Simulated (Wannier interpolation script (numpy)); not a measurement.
# ZrOs: spin Hall effect against filling

ZrOs, cubic, space group Pm3̄m (No. 221), with a = 3.263 Å. The run is a PBEsol calculation with spin–orbit coupling in Quantum ESPRESSO; Wannier functions (4 × 4 × 4 k-points) carry it to the 76 × 76 × 76 points of the sum, with Fermi occupations at 300 K. In σ^z_xy the upper letter is the direction of the spin, the lower ones those of current and field. The unit, (ħ/e) S/cm, gives half the numbers of ħ/2e. In this cubic crystal one number holds for every such set of perpendicular axes, up to the sign.

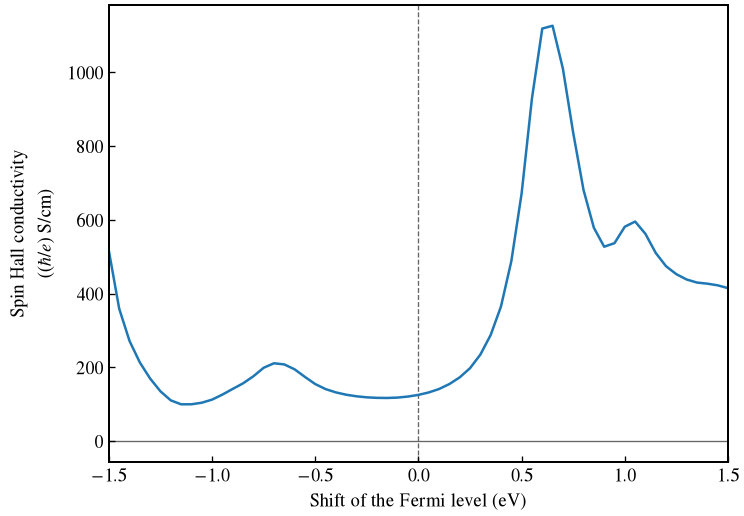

At the Fermi level the spin Hall conductivity is 125 (ħ/e) S/cm. Within 0.1 eV to either side it lies between 118 and 141 (ħ/e) S/cm. It keeps its sign over the range shown. The curve lies farthest from zero at +0.65 eV, with 1130 (ħ/e) S/cm. The unnamed code, with its own potentials, gives 111 (ħ/e) S/cm for the same cell, so the digits say more than the method can. Small kinks in the curve can come from the finite mesh. The bands are held fixed while the Fermi level moves. This is the intrinsic part alone; skew scattering and side jump are left out.

Wall times in the study that this comes from, which may hold more runs than are used here (PBEsol, spin-orbit, ZrOs, 2 atoms, cutoff 857.2 eV), on shared hosts:

| program | run | k-mesh | hardware | wall time |
| --- | --- | --- | --- | --- |
| Quantum ESPRESSO's pw.x | SCF | 7×7×7 | 2 MPI ranks of Arm Neoverse V2 | 22 s |
| Quantum ESPRESSO's pw.x | states at fixed density | 4×4×4 | 2 MPI ranks of Arm Neoverse V2 | 1.8 min |
| Wannier interpolation script | sums over meshes up to 76×76×76 | 4×4×4 | 2 threads of Arm Neoverse V2 | 42 s |

Each time is that of one step. Some steps read the files of earlier runs, which need not all be listed here.
